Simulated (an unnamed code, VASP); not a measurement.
# GaN: VASP beside the unnamed code, part 2 of 3

Wanted: the spread between two codes on one cell, functional and k mesh.  Valence electrons are named where the data sets of a main pair hold unlike numbers.

VASP 6.6.1 and the unnamed code.

So far. Step 2 (VASP: band structure, LDA): Spin-orbit coupling is off here; it would split degenerate levels. The PAW data sets were made with PBE, though LDA sets exist; pressures can shift by 1 GPa and more with it. At this level the cell is under a tension of 3.8 GPa, so at these settings it is away from equilibrium.

The database entry behind the starting cell differs from later determinations by our own check (about 0.3 % short, ideal inner coordinate), so it need not match the best structure at ambient conditions.

### 4. Differences

Known differences besides the potentials themselves: the two LDA forms differ slightly; the cutoff is 420 eV in the unnamed code and 520 eV in VASP; the unnamed code makes its cores anew for this functional, VASP keeps those of its PBE data sets; VASP's log shows a relativistic correction to its local exchange, the unnamed code's none. Total energies have different zeros and are not compared.

The two programs side by side:

```tsv
quantity	unnamed code	VASP	difference
pressure (GPa)	-4.51	-3.83	-0.67
pressure without the unnamed code's Pulay correction (GPa)	-5.16	-3.83	-1.32
gap over the path points (eV)	1.968	1.976	-0.008
```

Forces (eV/Å; atoms numbered as in POSCAR):

```tsv
atom	unnamed code x, y, z	VASP x, y, z
Ga1	0.000, 0.000, -0.124	0.000, 0.000, -0.126
Ga2	0.000, 0.000, -0.124	0.000, 0.000, -0.126
N3	0.000, 0.000, 0.124	0.000, 0.000, 0.126
N4	0.000, 0.000, 0.124	0.000, 0.000, 0.126
```

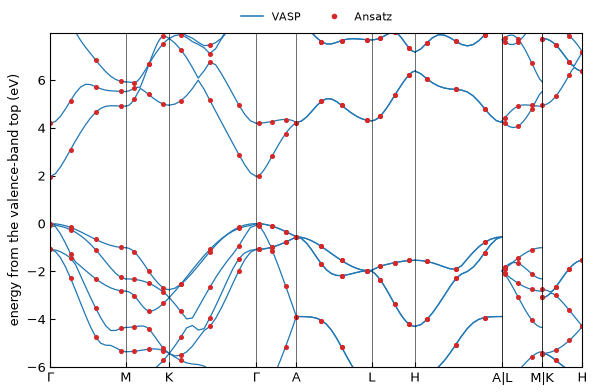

Bands from VASP (lines) and levels from the unnamed code (dots). Dots without a line are higher empty bands that the VASP plot leaves out.

Levels at points of the path, from each program's valence-band top (eV; 4 filled, then empty):

```tsv
k (reciprocal lattice)	unnamed code	VASP
0.000 0.000 0.000	-1.07 -0.06 0.00 0.00 1.97 4.19 9.10	-1.08 -0.07 0.00 0.00 1.98 4.20 9.09
0.133 0.000 0.000	-1.43 -1.26 -0.25 -0.16 3.09 5.13 8.40	-1.43 -1.26 -0.25 -0.16 3.09 5.14 8.39
0.300 0.000 0.000	-3.54 -2.30 -1.09 -0.66 4.65 5.72 6.85	-3.53 -2.30 -1.09 -0.66 4.65 5.73 6.85
0.467 0.000 0.000	-4.38 -2.80 -2.24 -0.99 4.91 5.53 5.96	-4.38 -2.81 -2.25 -0.99 4.91 5.53 5.95
0.467 0.067 0.000	-4.30 -3.02 -2.33 -1.19 5.21 5.67 5.90	-4.31 -3.03 -2.33 -1.19 5.22 5.67 5.90
0.411 0.178 0.000	-4.40 -3.65 -2.48 -2.00 5.40 6.66 6.67	-4.41 -3.66 -2.49 -2.00 5.39 6.66 6.67
0.356 0.289 0.000	-5.20 -3.33 -2.86 -2.68 5.01 7.53 7.83	-5.21 -3.33 -2.87 -2.68 5.00 7.53 7.83
0.289 0.289 0.000	-4.74 -3.67 -2.54 -2.52 5.15 7.27 7.90	-4.75 -3.67 -2.54 -2.53 5.14 7.27 7.90
0.178 0.178 0.000	-3.94 -2.66 -1.17 -1.07 5.16 6.76 7.11	-3.94 -2.66 -1.18 -1.08 5.16 6.75 7.11
0.067 0.067 0.000	-1.47 -0.93 -0.20 -0.15 2.89 4.96 8.76	-1.47 -0.93 -0.20 -0.15 2.89 4.96 8.76
```

The forces differ by 0.7 meV/Å r.m.s., which is 1.0 % of the r.m.s. force of 0.073 eV/Å (both taken over all components). Among the levels compared at these points, filled levels agree within 14 meV and empty ones within 12 meV. The unnamed code's pressure holds a Pulay correction of 0.65 GPa; VASP's holds none.

### 5. VASP: band structure, PBE

The same path points are solved in both programs, so levels can be compared one by one.

The input, INCAR:

```
SYSTEM = GaN
PREC = Accurate
ENCUT = 520
EDIFF = 1E-06
NELM = 100
ISMEAR = 0
SIGMA = 0.02
LREAL = .FALSE.
ALGO = Normal
GGA = PE
NBANDS = 32
LORBIT = 11
LWAVE = .FALSE.
LCHARG = .FALSE.
KPAR = 8
```

The input, POSCAR:

```
GaN
1.0
    3.1800000000      0.0000000000      0.0000000000
   -1.5900000000      2.7539607840      0.0000000000
    0.0000000000      0.0000000000      5.1660000000
Ga N
2 2
Direct
    0.3333333333      0.6666666667      0.0000000000
    0.6666666667      0.3333333333      0.5000000000
    0.3333333333      0.6666666667      0.3750000000
    0.6666666667      0.3333333333      0.8750000000
```

The input, KPOINTS:

```
Automatic mesh
0
Gamma
5 5 3
0 0 0
```

The input, KPOINTS_OPT:

```
Line mode
16
Line-mode
Reciprocal
  0.00000000   0.00000000   0.00000000 GAMMA
  0.50000000   0.00000000   0.00000000 M

  0.50000000   0.00000000   0.00000000 M
  0.33333333   0.33333333   0.00000000 K

  0.33333333   0.33333333   0.00000000 K
  0.00000000   0.00000000   0.00000000 GAMMA

  0.00000000   0.00000000   0.00000000 GAMMA
  0.00000000   0.00000000   0.50000000 A

  0.00000000   0.00000000   0.50000000 A
  0.50000000   0.00000000   0.50000000 L

  0.50000000   0.00000000   0.50000000 L
  0.33333333   0.33333333   0.50000000 H

  0.33333333   0.33333333   0.50000000 H
  0.00000000   0.00000000   0.50000000 A

  0.50000000   0.00000000   0.50000000 L
  0.50000000   0.00000000   0.00000000 M

  0.33333333   0.33333333   0.00000000 K
  0.33333333   0.33333333   0.50000000 H
```

The projector-augmented-wave data sets are Ga_d and N (PBE family, release 64).

Launch:

```
mpirun -np 8 vasp_std
```

Numbers of over 12 decimals in the logs are rounded to 6 here.

Log:

```text
[banner, memory and clock lines left out]
running    8 mpi-ranks, on    1 nodes
[...]
[... a notice as in an earlier step ...]

 LDA part: xc-table for (Slater+PW92), standard interpolation
 POSCAR, INCAR and KPOINTS ok, starting setup
[...]
entering main loop
       N       E                     dE             d eps       ncg     rms          rms(c)
DAV:   1     0.297765604415E+03    0.29777E+03   -0.16325E+04   808   0.212E+03
DAV:   2     0.136826883469E+02   -0.28408E+03   -0.25941E+03   648   0.500E+02
DAV:   3    -0.270762831730E+02   -0.40759E+02   -0.40168E+02   736   0.129E+02
DAV:   4    -0.283104191904E+02   -0.12341E+01   -0.12328E+01   768   0.254E+01
[...]
DAV:  12    -0.242589202732E+02   -0.98262E-05   -0.78055E-05   840   0.699E-02    0.465E-02
DAV:  13    -0.242589120214E+02    0.82518E-05   -0.12949E-05   784   0.274E-02    0.100E-02
DAV:  14    -0.242589120001E+02    0.21293E-07   -0.23896E-06   680   0.798E-03
   1 F= -.24258912E+02 E0= -.24258912E+02  d E =-.574008E-44
 Start KPOINTS_OPT (optional k-point list driver)
k-point batch [1-10\144]
       N       E                     dE             ncg
DAV:   1     0.156845247959E+04   -0.20481E+04      824
DAV:   2    -0.115955860727E+04   -0.27280E+04      664
DAV:   3    -0.153194516686E+04   -0.37239E+03      760
DAV:   4    -0.154351147198E+04   -0.11566E+02      704
DAV:   5    -0.154370582646E+04   -0.19435E+00      808
DAV:   6    -0.154371309097E+04   -0.72645E-02      824
DAV:   7    -0.154371331119E+04   -0.22022E-03      864
DAV:   8    -0.154371331325E+04   -0.20592E-05      600
DAV:   9    -0.154371331331E+04   -0.62700E-07      512
[...]
k-point batch [141-144\144]
       N       E                     dE             ncg
DAV:   1     0.993945733622E+04   -0.54762E+04      288
DAV:   2     0.876151307194E+04   -0.11779E+04      264
DAV:   3     0.859453785418E+04   -0.16698E+03      304
DAV:   4     0.858877691916E+04   -0.57609E+01      288
DAV:   5     0.858869450943E+04   -0.82410E-01      312
DAV:   6     0.858869116104E+04   -0.33484E-02      352
DAV:   7     0.858869111838E+04   -0.42661E-04      320
DAV:   8     0.858869111812E+04   -0.25652E-06      256
```

OUTCAR, selected parts (step 5):

```text
  Total        1.8578723      1.8578723      2.4340091      0.0000000      0.0000000     -0.0000000
  in kB       65.7941348     65.7941347     86.1972699      0.0000000      0.0000000     -0.0000000
  external PRESSURE =      72.5951798 kB  Pullay stress =       0.0000000 kB

 POSITION                                       TOTAL-FORCE (eV/Angst)
 -----------------------------------------------------------------------------------
     -0.00000      1.83597      0.00000         0.000000     -0.000000     -0.133634
      1.59000      0.91799      2.58300        -0.000000      0.000000     -0.133634
     -0.00000      1.83597      1.93725        -0.000000      0.000000      0.133634
      1.59000      0.91799      4.52025         0.000000     -0.000000      0.133634
 -----------------------------------------------------------------------------------
    total drift:                               -0.000001     -0.000001     -0.000210

  FREE ENERGIE OF THE ION-ELECTRON SYSTEM (eV)
  ---------------------------------------------------
  free  energy   TOTEN  =       -24.2589120001 eV

  energy  without entropy=      -24.2589120001  energy(sigma->0) =      -24.25891200

[... 2 parts as in an earlier step ...]

[... 1 further part left out ...]
[key lines of the parts left out:]
E-fermi :   5.6341
```

At this level the cell is under a pressure of 7.3 GPa, so at these settings it is away from equilibrium.

### 6. The unnamed code: band structure, PBE

The same cell, functional, mesh and smearing now go to the unnamed code, which takes its cutoff from its data sets.

The input, input.yaml:

```yaml
crystal:
  lattice:
    - [3.18, 0.0, 0.0]
    - [-1.59, 2.753960784, 0.0]
    - [0.0, 0.0, 5.166]
  atoms:
    - { symbol: Ga, position: [0.3333333333, 0.6666666667, 0.0] }
    - { symbol: Ga, position: [0.6666666667, 0.3333333333, 0.5] }
    - { symbol: "N", position: [0.3333333333, 0.6666666667, 0.375] }
    - { symbol: "N", position: [0.6666666667, 0.3333333333, 0.875] }
hamiltonian:
  xc: pbe
  pseudopotentials: { kind: paw }
kpoints:
  mp_grid: { grid: [5, 5, 3] }
  band_path:
    path:
      - [0.0, 0.0, 0.0]
      - [0.13333, 0.0, 0.0]
      - [0.3, 0.0, 0.0]
      - [0.46667, 0.0, 0.0]
      - [0.46667, 0.06667, 0.0]
      - [0.41111, 0.17778, 0.0]
      - [0.35556, 0.28889, 0.0]
      - [0.28889, 0.28889, 0.0]
      - [0.17778, 0.17778, 0.0]
      - [0.06667, 0.06667, 0.0]
      - [0.0, 0.0, 0.03333]
      - [0.0, 0.0, 0.2]
      - [0.0, 0.0, 0.36667]
      - [0.0, 0.0, 0.5]
      - [0.16667, 0.0, 0.5]
      - [0.3, 0.0, 0.5]
      - [0.46667, 0.0, 0.5]
      - [0.46667, 0.06667, 0.5]
      - [0.41111, 0.17778, 0.5]
      - [0.35556, 0.28889, 0.5]
      - [0.28889, 0.28889, 0.5]
      - [0.17778, 0.17778, 0.5]
      - [0.06667, 0.06667, 0.5]
      - [0.5, 0.0, 0.46667]
      - [0.5, 0.0, 0.3]
      - [0.5, 0.0, 0.13333]
      - [0.33333, 0.33333, 0.0]
      - [0.33333, 0.33333, 0.16667]
      - [0.33333, 0.33333, 0.33333]
      - [0.33333, 0.33333, 0.5]
    npoints: 1
scf:
  occupations: { method: gaussian, width: 0.02 }
  n_extra_bands: 8
output:
  forces: true
  stress: true
  eigenvalues: true
```

Launch:

```
dft run input.yaml --threads 2 --pin off --max-ram 4608MiB --backend cpu --events-out ev --progress --plain --runs-dir out
```

Log:

```text
[...]
Crystal: 4 atoms, lattice volume = 45.242 Å³
Basis set: ecut = 420 eV, 881 PW (Γ), exchange–correlation on 48×48×72 points (8 copies of the dense FFT grid, shifted against one another)
Bands: 26, of which v1, the nominal top of the filled ones, is band 18 counted from 1 (17 counted from 0)
Symmetry: 12 space group operations
[...]
k-points: 10 of 75 (time reversal used)
[...]
k-point 0: bands = [... 14 lower, 8.7984, 9.8009, 9.8611, 9.8611, 11.8219, 14.1577, 19.1125, 19.7827, ... 4 higher]
  k-point 1: bands = [... 14 lower, 9.0536, 9.0536, 9.5850, 9.5850, 13.4904, 14.2994, 18.5230, 18.9773, ... 4 higher]
  k-point 2: bands = [... 14 lower, 7.6773, 8.1089, 9.3719, 9.5262, 13.7049, 15.6911, 17.6954, 18.6393, ... 4 higher]
  k-point 9: bands = [... 14 lower, 5.7919, 6.9325, 7.6020, 8.2881, 15.2513, 16.4083, 17.5067, 17.7320, ... 4 higher]
[key lines of the parts left out:]
SCF converged after 6 iterations
Free energy (F): -8335.777657 eV
Fermi energy:    10.841589 eV
P = ⅓ Tr σ = 7.2508 GPa (72.508 kbar)
```

Wall time 1.3 s (2 threads of Arm Neoverse V2, shared host); peak memory 0.29 GiB; 2.3 s of CPU time.

### 7. Comparison

What differs besides the data sets and the points named for the pairs above, as far as they apply: VASP leaves aspherical gradient terms in its spheres out (LASPH is not set), the unnamed code keeps them. Total energies have different zeros and are not compared.

Both answers:

```tsv
quantity	unnamed code	VASP	difference
pressure (GPa)	7.25	7.26	-0.01
pressure without the unnamed code's Pulay correction (GPa)	6.73	7.26	-0.53
gap over the path points (eV)	1.961	1.968	-0.007
```

Forces (eV/Å; atoms numbered as in POSCAR):

```tsv
atom	unnamed code x, y, z	VASP x, y, z
Ga1	0.000, 0.000, -0.136	0.000, 0.000, -0.134
Ga2	0.000, 0.000, -0.136	0.000, 0.000, -0.134
N3	0.000, 0.000, 0.136	0.000, 0.000, 0.134
N4	0.000, 0.000, 0.136	0.000, 0.000, 0.134
```

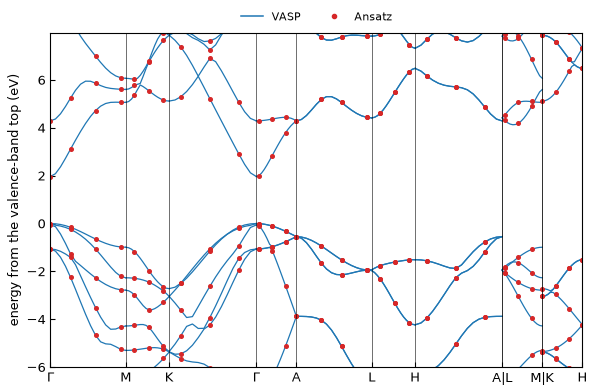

Bands from VASP (lines) and levels from the unnamed code (dots). Dots without a line are higher empty bands that the VASP plot leaves out.

Levels at points of the path, from each program's valence-band top (eV; 4 filled, then empty):

```tsv
k (reciprocal lattice)	unnamed code	VASP
0.000 0.000 0.000	-1.06 -0.06 0.00 0.00 1.96 4.30 9.25	-1.06 -0.06 0.00 0.00 1.97 4.29 9.25
0.133 0.000 0.000	-1.41 -1.27 -0.24 -0.15 3.10 5.25 8.57	-1.41 -1.27 -0.24 -0.16 3.11 5.24 8.56
0.300 0.000 0.000	-3.52 -2.27 -1.07 -0.65 4.72 5.87 7.00	-3.52 -2.27 -1.07 -0.65 4.72 5.86 6.99
0.467 0.000 0.000	-4.32 -2.77 -2.20 -0.98 5.08 5.61 6.09	-4.32 -2.77 -2.21 -0.98 5.07 5.61 6.09
0.467 0.067 0.000	-4.25 -2.99 -2.29 -1.17 5.38 5.77 6.03	-4.25 -2.99 -2.29 -1.17 5.37 5.77 6.03
0.411 0.178 0.000	-4.34 -3.60 -2.45 -1.97 5.55 6.77 6.81	-4.34 -3.60 -2.45 -1.97 5.55 6.77 6.81
0.356 0.289 0.000	-5.13 -3.28 -2.82 -2.64 5.17 7.65 7.97	-5.13 -3.29 -2.82 -2.65 5.16 7.65 7.97
0.289 0.289 0.000	-4.68 -3.62 -2.50 -2.49 5.30 7.38 8.05	-4.68 -3.62 -2.50 -2.49 5.30 7.38 8.04
0.178 0.178 0.000	-3.93 -2.62 -1.16 -1.06 5.22 6.90 7.26	-3.93 -2.63 -1.16 -1.06 5.22 6.90 7.25
0.067 0.067 0.000	-1.45 -0.94 -0.20 -0.15 2.90 5.07 8.92	-1.45 -0.94 -0.20 -0.15 2.91 5.06 8.92
```

The forces differ by 1.1 meV/Å r.m.s., which is 1.5 % of the r.m.s. force of 0.077 eV/Å (both taken over all components). Among the levels compared at these points, filled levels agree within 3 meV and empty ones within 8 meV. The unnamed code's pressure holds a Pulay correction of 0.52 GPa; VASP's holds none.

### 8. What the set-up changes

Further runs change the set-up of one program: the unnamed code's method, potentials or start, or VASP's data sets, cutoff or form of LDA. The table gives the unnamed code less VASP for each quantity, since a change that brings one quantity closer may part another.

```tsv
run	r.m.s. force difference (meV/Å)	pressure (GPa)	gap over the path points (eV)
as above	1.1	-0.0087	-0.0069
The unnamed code's all-electron LAPW method	0.96	-0.11	0.011
```

The further unnamed-code run took 14 s on 2 threads of Arm Neoverse V2, shared host.

### 9. VASP: band structure, r2SCAN

The same path points are solved in both programs, so levels can be compared one by one.

INCAR, as its differences from that of step 5:

```diff
@@ -9,3 +9,4 @@
 ALGO = Normal
-GGA = PE
+METAGGA = R2SCAN
+LASPH = .TRUE.
 NBANDS = 32
```

POSCAR is that of step 5.

KPOINTS is that of step 5.

KPOINTS_OPT is that of step 5.

Launch:

```
mpirun -np 8 vasp_std
```

Log:

```text
[banner, memory and clock lines left out]
running    8 mpi-ranks, on    1 nodes
[...]
[... a notice as in an earlier step ...]

 [... a notice as in an earlier step ...]

 LDA part: xc-table for (None), standard interpolation
 POSCAR, INCAR and KPOINTS ok, starting setup
[...]
entering main loop
       N       E                     dE             d eps       ncg     rms          rms(c)
DAV:   1     0.279684088065E+03    0.27968E+03   -0.16746E+04   808   0.218E+03
DAV:   2    -0.107425651782E+02   -0.29043E+03   -0.26538E+03   648   0.514E+02
DAV:   3    -0.523657505431E+02   -0.41623E+02   -0.41033E+02   744   0.132E+02
DAV:   4    -0.536445840525E+02   -0.12788E+01   -0.12776E+01   752   0.261E+01
[...]
DAV:  12    -0.437999004344E+02    0.24654E-05   -0.30164E-05   832   0.684E-02    0.995E-03
DAV:  13    -0.437998974235E+02    0.30110E-05   -0.32346E-06   728   0.121E-02    0.815E-03
DAV:  14    -0.437998975717E+02   -0.14825E-06   -0.54183E-07   512   0.622E-03
   1 F= -.43799898E+02 E0= -.43799898E+02  d E =-.852978E-36
 Start KPOINTS_OPT (optional k-point list driver)
k-point batch [1-10\144]
       N       E                     dE             ncg
DAV:   1     0.146339538490E+04   -0.21532E+04      824
DAV:   2    -0.135784696262E+04   -0.28212E+04      664
DAV:   3    -0.173821507862E+04   -0.38037E+03      760
DAV:   4    -0.174984443320E+04   -0.11629E+02      688
DAV:   5    -0.175003550043E+04   -0.19107E+00      824
DAV:   6    -0.175004282862E+04   -0.73282E-02      824
DAV:   7    -0.175004303410E+04   -0.20548E-03      864
DAV:   8    -0.175004303737E+04   -0.32653E-05      616
DAV:   9    -0.175004303744E+04   -0.68251E-07      528
[...]
k-point batch [141-144\144]
       N       E                     dE             ncg
DAV:   1     0.989949447537E+04   -0.55161E+04      288
DAV:   2     0.868178229004E+04   -0.12177E+04      256
DAV:   3     0.851022136625E+04   -0.17156E+03      312
DAV:   4     0.850456000430E+04   -0.56614E+01      288
DAV:   5     0.850447850799E+04   -0.81496E-01      320
DAV:   6     0.850447508147E+04   -0.34265E-02      336
DAV:   7     0.850447503409E+04   -0.47377E-04      344
DAV:   8     0.850447503376E+04   -0.33111E-06      248
```

Parts of OUTCAR (step 9):

```text
  Total        0.4274620      0.4274620      0.9435873      0.0000000      0.0000000      0.0000000
  in kB       15.1380102     15.1380102     33.4159178      0.0000000      0.0000000      0.0000000
  external PRESSURE =      21.2306461 kB  Pullay stress =       0.0000000 kB

 POSITION                                       TOTAL-FORCE (eV/Angst)
 -----------------------------------------------------------------------------------
     -0.00000      1.83597      0.00000        -0.000000      0.000000     -0.135897
      1.59000      0.91799      2.58300         0.000000     -0.000000     -0.135897
     -0.00000      1.83597      1.93725         0.000000      0.000000      0.135897
      1.59000      0.91799      4.52025         0.000000      0.000000      0.135897
 -----------------------------------------------------------------------------------
    total drift:                                0.000002      0.000004      0.049777

  FREE ENERGIE OF THE ION-ELECTRON SYSTEM (eV)
  ---------------------------------------------------
  free  energy   TOTEN  =       -43.7998975717 eV

  energy  without entropy=      -43.7998975717  energy(sigma->0) =      -43.79989757

[... 2 parts as in an earlier step ...]

[... 1 further part left out ...]
[key lines of the parts left out:]
E-fermi :   5.3477
```

The PAW data sets were made with PBE, which is usual practice but a small mismatch for other functionals. At this level the cell is under a pressure of 2.1 GPa, so at these settings it is away from equilibrium.

[end of part 2 of 3]

[Lines on the potential files, build, host, timing and source positions are cut from VASP's logs without a mark.]

[Logs are printed without paths, hosts, clocks, repeated set-up lines and the standing remarks that a program may print on its own settings, such as how far it seeks lower states.]

[Hosts, paths, dates, database ids (printed as entryN), source tags and the programs' standing remarks are cut or masked in the printed files.]
